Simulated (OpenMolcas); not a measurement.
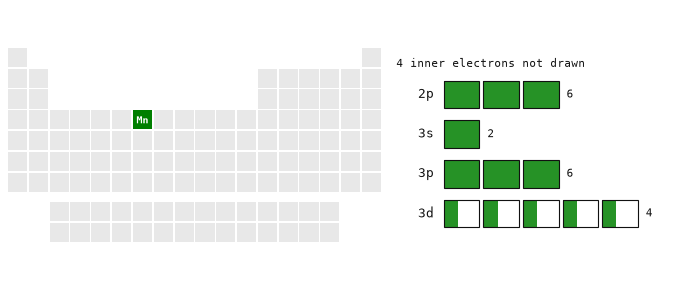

Figure 1. Left, the place of manganese in the periodic table; right, the outer shells of the leading configuration of the lowest level: a box for each of the 2l + 1 orbitals, shaded by the share of the shell that is filled, with the electron count at the right.

## Multiconfigurational calculation for Mn³⁺

System: Mn³⁺, among 4 point charges of −0.98 e at 1.95 Å, square (D4h), whose field is part of the energies.
Method: state-averaged SS-CASPT2, IPEA shift 0.25, imaginary shift 0.1 hartree, closed shells 3s 3p correlated, active space 4 electrons in the shell 3d, basis ANO-RCC-VDZP, DKH2 scalar Hamiltonian, spin-orbit coupling by RASSI with atomic mean-field integrals (OpenMolcas).

### The input
```
&GATEWAY
Coord
1

Mn 0.0 0.0 0.0
Basis=ANO-RCC-VDZP
Group=XYZ
NoMove
AngMom=0.0 0.0 0.0
AMFI
XField
2 Angstrom 0
1.950000 0.000000 0.000000 -0.980000
0.000000 1.950000 0.000000 -0.980000
&SEWARD
&RASSCF
FileOrb=start.orb
Symmetry=1
Spin=5
nActEl=4 0 0
Inactive=3 6
Ras2=5 0
CIRoot=5 5 1
SDav=5
CIMx=300
Iter=120 100
PrWF=0.3
OrbListing=Nothing
MaxOrb=0
>>> COPY $Project.JobIph JOB001
&RASSCF
FileOrb=start.orb
Symmetry=1
Spin=3
nActEl=4 0 0
Inactive=3 6
Ras2=5 0
CIRoot=45 45 1
SDav=45
CIMx=300
Iter=120 100
PrWF=0.3
OrbListing=Nothing
MaxOrb=0
>>> COPY $Project.JobIph JOB002
&RASSCF
FileOrb=start.orb
Symmetry=1
Spin=1
nActEl=4 0 0
Inactive=3 6
Ras2=5 0
CIRoot=50 50 1
SDav=50
CIMx=300
Iter=120 100
PrWF=0.3
OrbListing=Nothing
MaxOrb=0
>>> COPY $Project.JobIph JOB003
&RASSI
NrOfJobIphs=3 5 45 50
1 2 3 4 5
1 2 3 4 5 6 7 8 9 10 11 12 13 14 15 16 17 18 19 20 21 22 23 24 25 26 27
28 29 30 31 32 33 34 35 36 37 38 39 40 41 42 43 44 45
1 2 3 4 5 6 7 8 9 10 11 12 13 14 15 16 17 18 19 20 21 22 23 24 25 26 27
28 29 30 31 32 33 34 35 36 37 38 39 40 41 42 43 44 45 46 47 48 49 50
IphNames
JOB001
JOB002
JOB003
EJob
SpinOrbit
DIPRint=1.0
SOCoupling=1000.0
Subsets=2
Property=9
'ANGMOM' 1 'ANGMOM' 2 'ANGMOM' 3 'MLTPL  1' 1 'MLTPL  1' 2 'MLTPL  1' 3
'AMFI' 1 'AMFI' 2 'AMFI' 3
SOProperty=3
'ANGMOM' 1 'ANGMOM' 2 'ANGMOM' 3
>>> COPY JOB001 $Project.JobIph
&CASPT2
Multistate=5 1 2 3 4 5
NoMult
Frozen=2 3
IPEA=0.25
Imaginary=0.1
MaxIter=60
WThr=0.0 0.3 0.05
PrWF=0.5
NoMix
>>> COPY JOB002 $Project.JobIph
&CASPT2
Multistate=45 1 2 3 4 5 6 7 8 9 10 11 12 13 14 15 16 17 18 19 20 21 22
23 24 25 26 27 28 29 30 31 32 33 34 35 36 37 38 39 40 41 42 43 44 45
NoMult
Frozen=2 3
IPEA=0.25
Imaginary=0.1
MaxIter=60
WThr=0.0 0.3 0.05
PrWF=0.5
NoMix
>>> COPY JOB003 $Project.JobIph
&CASPT2
Multistate=50 1 2 3 4 5 6 7 8 9 10 11 12 13 14 15 16 17 18 19 20 21 22
23 24 25 26 27 28 29 30 31 32 33 34 35 36 37 38 39 40 41 42 43 44 45 46
47 48 49 50
NoMult
Frozen=2 3
IPEA=0.25
Imaginary=0.1
MaxIter=60
WThr=0.0 0.3 0.05
PrWF=0.5
NoMix
```

The file start.orb holds starting orbitals from an earlier step. A driver script formed the levels outside the program, from RASSI's spin-orbit matrix and the CASPT2 energies (for multi-state variants, the effective Hamiltonian), averaged over the components of each term or state. The log and the time are those of the CASPT2 step.

Run as:
```bash
OMP_NUM_THREADS=1 MOLCAS_MEM=1689 MOLCAS_PROJECT=a pymolcas a.inp > a.log  # once for each step of the input, in one work folder
```

### Log (extracts)
```
--- CASPT2 ---
Orbital specifications:
      -----------------------

      Symmetry species                           1   2
                                                ag  au
      Frozen orbitals                            2   3
      Inactive orbitals                          1   3
      Active orbitals                            5   0
      Secondary orbitals                         7  13
      Deleted orbitals                           0   0
      Number of basis functions                 15  19
Type of calculation                        SS-CASPT2
      Fock operator                              state-specific
      IPEA shift                                 0.25
      Real shift                                 0.00
      Imaginary shift                            0.10
      The input orbitals will be transformed to quasi-canonical
Reference energy:       -1158.6162291543
      E2 (Non-variational):      -0.2603171505
      Shift correction:          -0.0000736220
      E2 (Variational):          -0.2603907725
      Total energy:           -1158.8766199268
      Residual norm:              0.0000005310
      Reference weight:           0.96099
      Contributions to the CASPT2 correlation energy
      Active & Virtual Only:         -0.0323194069
      One Inactive Excited:          -0.1269320523
      Two Inactive Excited:          -0.1010656913
Reference energy:       -1158.6077256492
      E2 (Non-variational):      -0.2593188684
      Shift correction:          -0.0000715115
      E2 (Variational):          -0.2593903799
      Total energy:           -1158.8671160291
      Residual norm:              0.0000005690
      Reference weight:           0.96140
      Contributions to the CASPT2 correlation energy
      Active & Virtual Only:         -0.0317518258
      One Inactive Excited:          -0.1266714643
      Two Inactive Excited:          -0.1008955783
::    CASPT2 Root  1     Total energy:  -1158.87661993
::    CASPT2 Root  2     Total energy:  -1158.86711603
::    CASPT2 Root  3     Total energy:  -1158.84774251
::    CASPT2 Root  4     Total energy:  -1158.84774251
::    CASPT2 Root  5     Total energy:  -1158.84270152
--- CASPT2 ---
Orbital specifications:
      -----------------------

      Symmetry species                           1   2
                                                ag  au
      Frozen orbitals                            2   3
      Inactive orbitals                          1   3
      Active orbitals                            5   0
      Secondary orbitals                         7  13
      Deleted orbitals                           0   0
      Number of basis functions                 15  19
Type of calculation                        SS-CASPT2
      Fock operator                              state-specific
      IPEA shift                                 0.25
      Real shift                                 0.00
      Imaginary shift                            0.10
      The input orbitals will be transformed to quasi-canonical
Reference energy:       -1158.5039074825
      E2 (Non-variational):      -0.2656961643
      Shift correction:          -0.0000833189
      E2 (Variational):          -0.2657794831
      Total energy:           -1158.7696869656
      Residual norm:              0.0000002364
      Reference weight:           0.95913
      Contributions to the CASPT2 correlation energy
      Active & Virtual Only:         -0.0330285404
      One Inactive Excited:          -0.1354743081
      Two Inactive Excited:          -0.0971933158
Reference energy:       -1158.5032354104
      E2 (Non-variational):      -0.2658246753
      Shift correction:          -0.0000847987
      E2 (Variational):          -0.2659094740
      Total energy:           -1158.7691448844
      Residual norm:              0.0000002705
      Reference weight:           0.95896
      Contributions to the CASPT2 correlation energy
      Active & Virtual Only:         -0.0332180475
      One Inactive Excited:          -0.1354303991
      Two Inactive Excited:          -0.0971762287
::    CASPT2 Root  1     Total energy:  -1158.76968697
::    CASPT2 Root  2     Total energy:  -1158.76914488
::    CASPT2 Root  3     Total energy:  -1158.76914488
::    CASPT2 Root  4     Total energy:  -1158.76755740
::    CASPT2 Root  5     Total energy:  -1158.76335136
::    CASPT2 Root  6     Total energy:  -1158.76103458
::    CASPT2 Root  7     Total energy:  -1158.76103458
::    CASPT2 Root  8     Total energy:  -1158.75999642
::    CASPT2 Root  9     Total energy:  -1158.75884202
::    CASPT2 Root 10     Total energy:  -1158.76026487
::    CASPT2 Root 11     Total energy:  -1158.76026487
::    CASPT2 Root 12     Total energy:  -1158.76179228
::    CASPT2 Root 13     Total energy:  -1158.74838029
::    CASPT2 Root 14     Total energy:  -1158.74838029
::    CASPT2 Root 15     Total energy:  -1158.75410135
::    CASPT2 Root 16     Total energy:  -1158.75413995
::    CASPT2 Root 17     Total energy:  -1158.75413995
::    CASPT2 Root 18     Total energy:  -1158.75311207
::    CASPT2 Root 19     Total energy:  -1158.74449285
::    CASPT2 Root 20     Total energy:  -1158.74108264
::    CASPT2 Root 21     Total energy:  -1158.74108264
::    CASPT2 Root 22     Total energy:  -1158.74082913
::    CASPT2 Root 23     Total energy:  -1158.73884730
::    CASPT2 Root 24     Total energy:  -1158.73884729
::    CASPT2 Root 25     Total energy:  -1158.73680445
::    CASPT2 Root 26     Total energy:  -1158.72914293
::    CASPT2 Root 27     Total energy:  -1158.73036746
::    CASPT2 Root 28     Total energy:  -1158.72417803
::    CASPT2 Root 29     Total energy:  -1158.72402988
::    CASPT2 Root 30     Total energy:  -1158.72402988
--- CASPT2 ---
Orbital specifications:
      -----------------------

      Symmetry species                           1   2
                                                ag  au
      Frozen orbitals                            2   3
      Inactive orbitals                          1   3
      Active orbitals                            5   0
      Secondary orbitals                         7  13
      Deleted orbitals                           0   0
      Number of basis functions                 15  19
Type of calculation                        SS-CASPT2
      Fock operator                              state-specific
      IPEA shift                                 0.25
      Real shift                                 0.00
      Imaginary shift                            0.10
      The input orbitals will be transformed to quasi-canonical
Reference energy:       -1158.4536550016
      E2 (Non-variational):      -0.2671296754
      Shift correction:          -0.0000868145
      E2 (Variational):          -0.2672164899
      Total energy:           -1158.7208714915
      Residual norm:              0.0000001449
      Reference weight:           0.95859
      Contributions to the CASPT2 correlation energy
      Active & Virtual Only:         -0.0321501740
      One Inactive Excited:          -0.1415073859
      Two Inactive Excited:          -0.0934721155
Reference energy:       -1158.4531640880
      E2 (Non-variational):      -0.2677450861
      Shift correction:          -0.0000866462
      E2 (Variational):          -0.2678317323
      Total energy:           -1158.7209958202
      Residual norm:              0.0000001274
      Reference weight:           0.95850
      Contributions to the CASPT2 correlation energy
      Active & Virtual Only:         -0.0322796133
      One Inactive Excited:          -0.1417031622
      Two Inactive Excited:          -0.0937623105
::    CASPT2 Root  1     Total energy:  -1158.72087149
::    CASPT2 Root  2     Total energy:  -1158.72099582
::    CASPT2 Root  3     Total energy:  -1158.72099582
::    CASPT2 Root  4     Total energy:  -1158.71998672
::    CASPT2 Root  5     Total energy:  -1158.71050144
::    CASPT2 Root  6     Total energy:  -1158.71211307
::    CASPT2 Root  7     Total energy:  -1158.71211307
::    CASPT2 Root  8     Total energy:  -1158.71526493
::    CASPT2 Root  9     Total energy:  -1158.71428252
::    CASPT2 Root 10     Total energy:  -1158.71178785
::    CASPT2 Root 11     Total energy:  -1158.71178782
::    CASPT2 Root 12     Total energy:  -1158.71286614
::    CASPT2 Root 13     Total energy:  -1158.70814418
::    CASPT2 Root 14     Total energy:  -1158.69516422
::    CASPT2 Root 15     Total energy:  -1158.69899413
::    CASPT2 Root 16     Total energy:  -1158.69899413
::    CASPT2 Root 17     Total energy:  -1158.69962497
::    CASPT2 Root 18     Total energy:  -1158.70414313
::    CASPT2 Root 19     Total energy:  -1158.68964871
::    CASPT2 Root 20     Total energy:  -1158.69874004
::    CASPT2 Root 21     Total energy:  -1158.69874004
::    CASPT2 Root 22     Total energy:  -1158.69594387
::    CASPT2 Root 23     Total energy:  -1158.69243739
::    CASPT2 Root 24     Total energy:  -1158.67262282
::    CASPT2 Root 25     Total energy:  -1158.67262282
::    CASPT2 Root 26     Total energy:  -1158.67288744
::    CASPT2 Root 27     Total energy:  -1158.67355061
::    CASPT2 Root 28     Total energy:  -1158.67067271
::    CASPT2 Root 29     Total energy:  -1158.65555687
::    CASPT2 Root 30     Total energy:  -1158.64767147
```

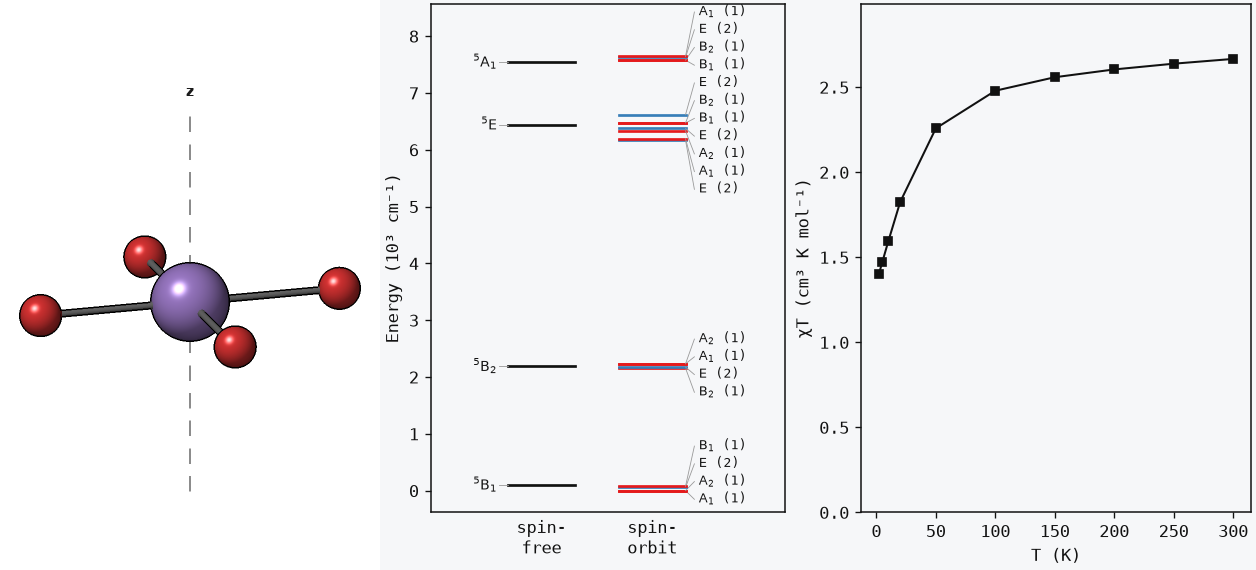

Figure 2. Mn³⁺ (3d⁴) among 4 point charges of −0.98 e at 1.95 Å, arranged as: square (D4h), with its levels and susceptibility. Labels give the representation in O, Td, D4 or D3 as the site allows (double group for half-integer spin) where it could be assigned and, in brackets, the degeneracy; spin-free states, where drawn, share the zero of the spin-orbit levels. Powder susceptibility by Van Vleck's formula. The ground level is A₁, non-degenerate, 100 % from states of spin multiplicity 5. The next level lies only 0.097 cm⁻¹ higher, so the two form a quasi-doublet; the first real gap is 56 cm⁻¹. The lowest spin-free state is ⁵B₁, from the free-ion D term; of the same spin there follow at 2,090 cm⁻¹ (⁵B₂), 6,340 cm⁻¹ (⁵E) and 7,440 cm⁻¹ (⁵A₁) above it. χT is 1.40 cm³ K mol⁻¹ at 2 K and 2.67 at 300 K, an effective moment of 4.62 μB.

### Key numbers

```
                                 quantity                                                                 value
                                  outcome                                                             converged
      energy of the lowest spin-free term                                                   −1158.87662 hartree
    energy of the lowest spin-orbit level                                                   −1158.87708 hartree
                CASPT2 correlation energy                                                       −0.2604 hartree
largest spread among components of a term                                                              0.0 cm⁻¹
                  lowest reference weight                                                                 0.948
                                 hardware  1 thread of Arm Neoverse V1, 24 GiB of memory available, shared host
                                wall time                                                                 7.2 s
```

### Notes

Caveats: point charges lack covalency, field too small at true ligand charges; small active space favours high spin, ground spin may be wrong.
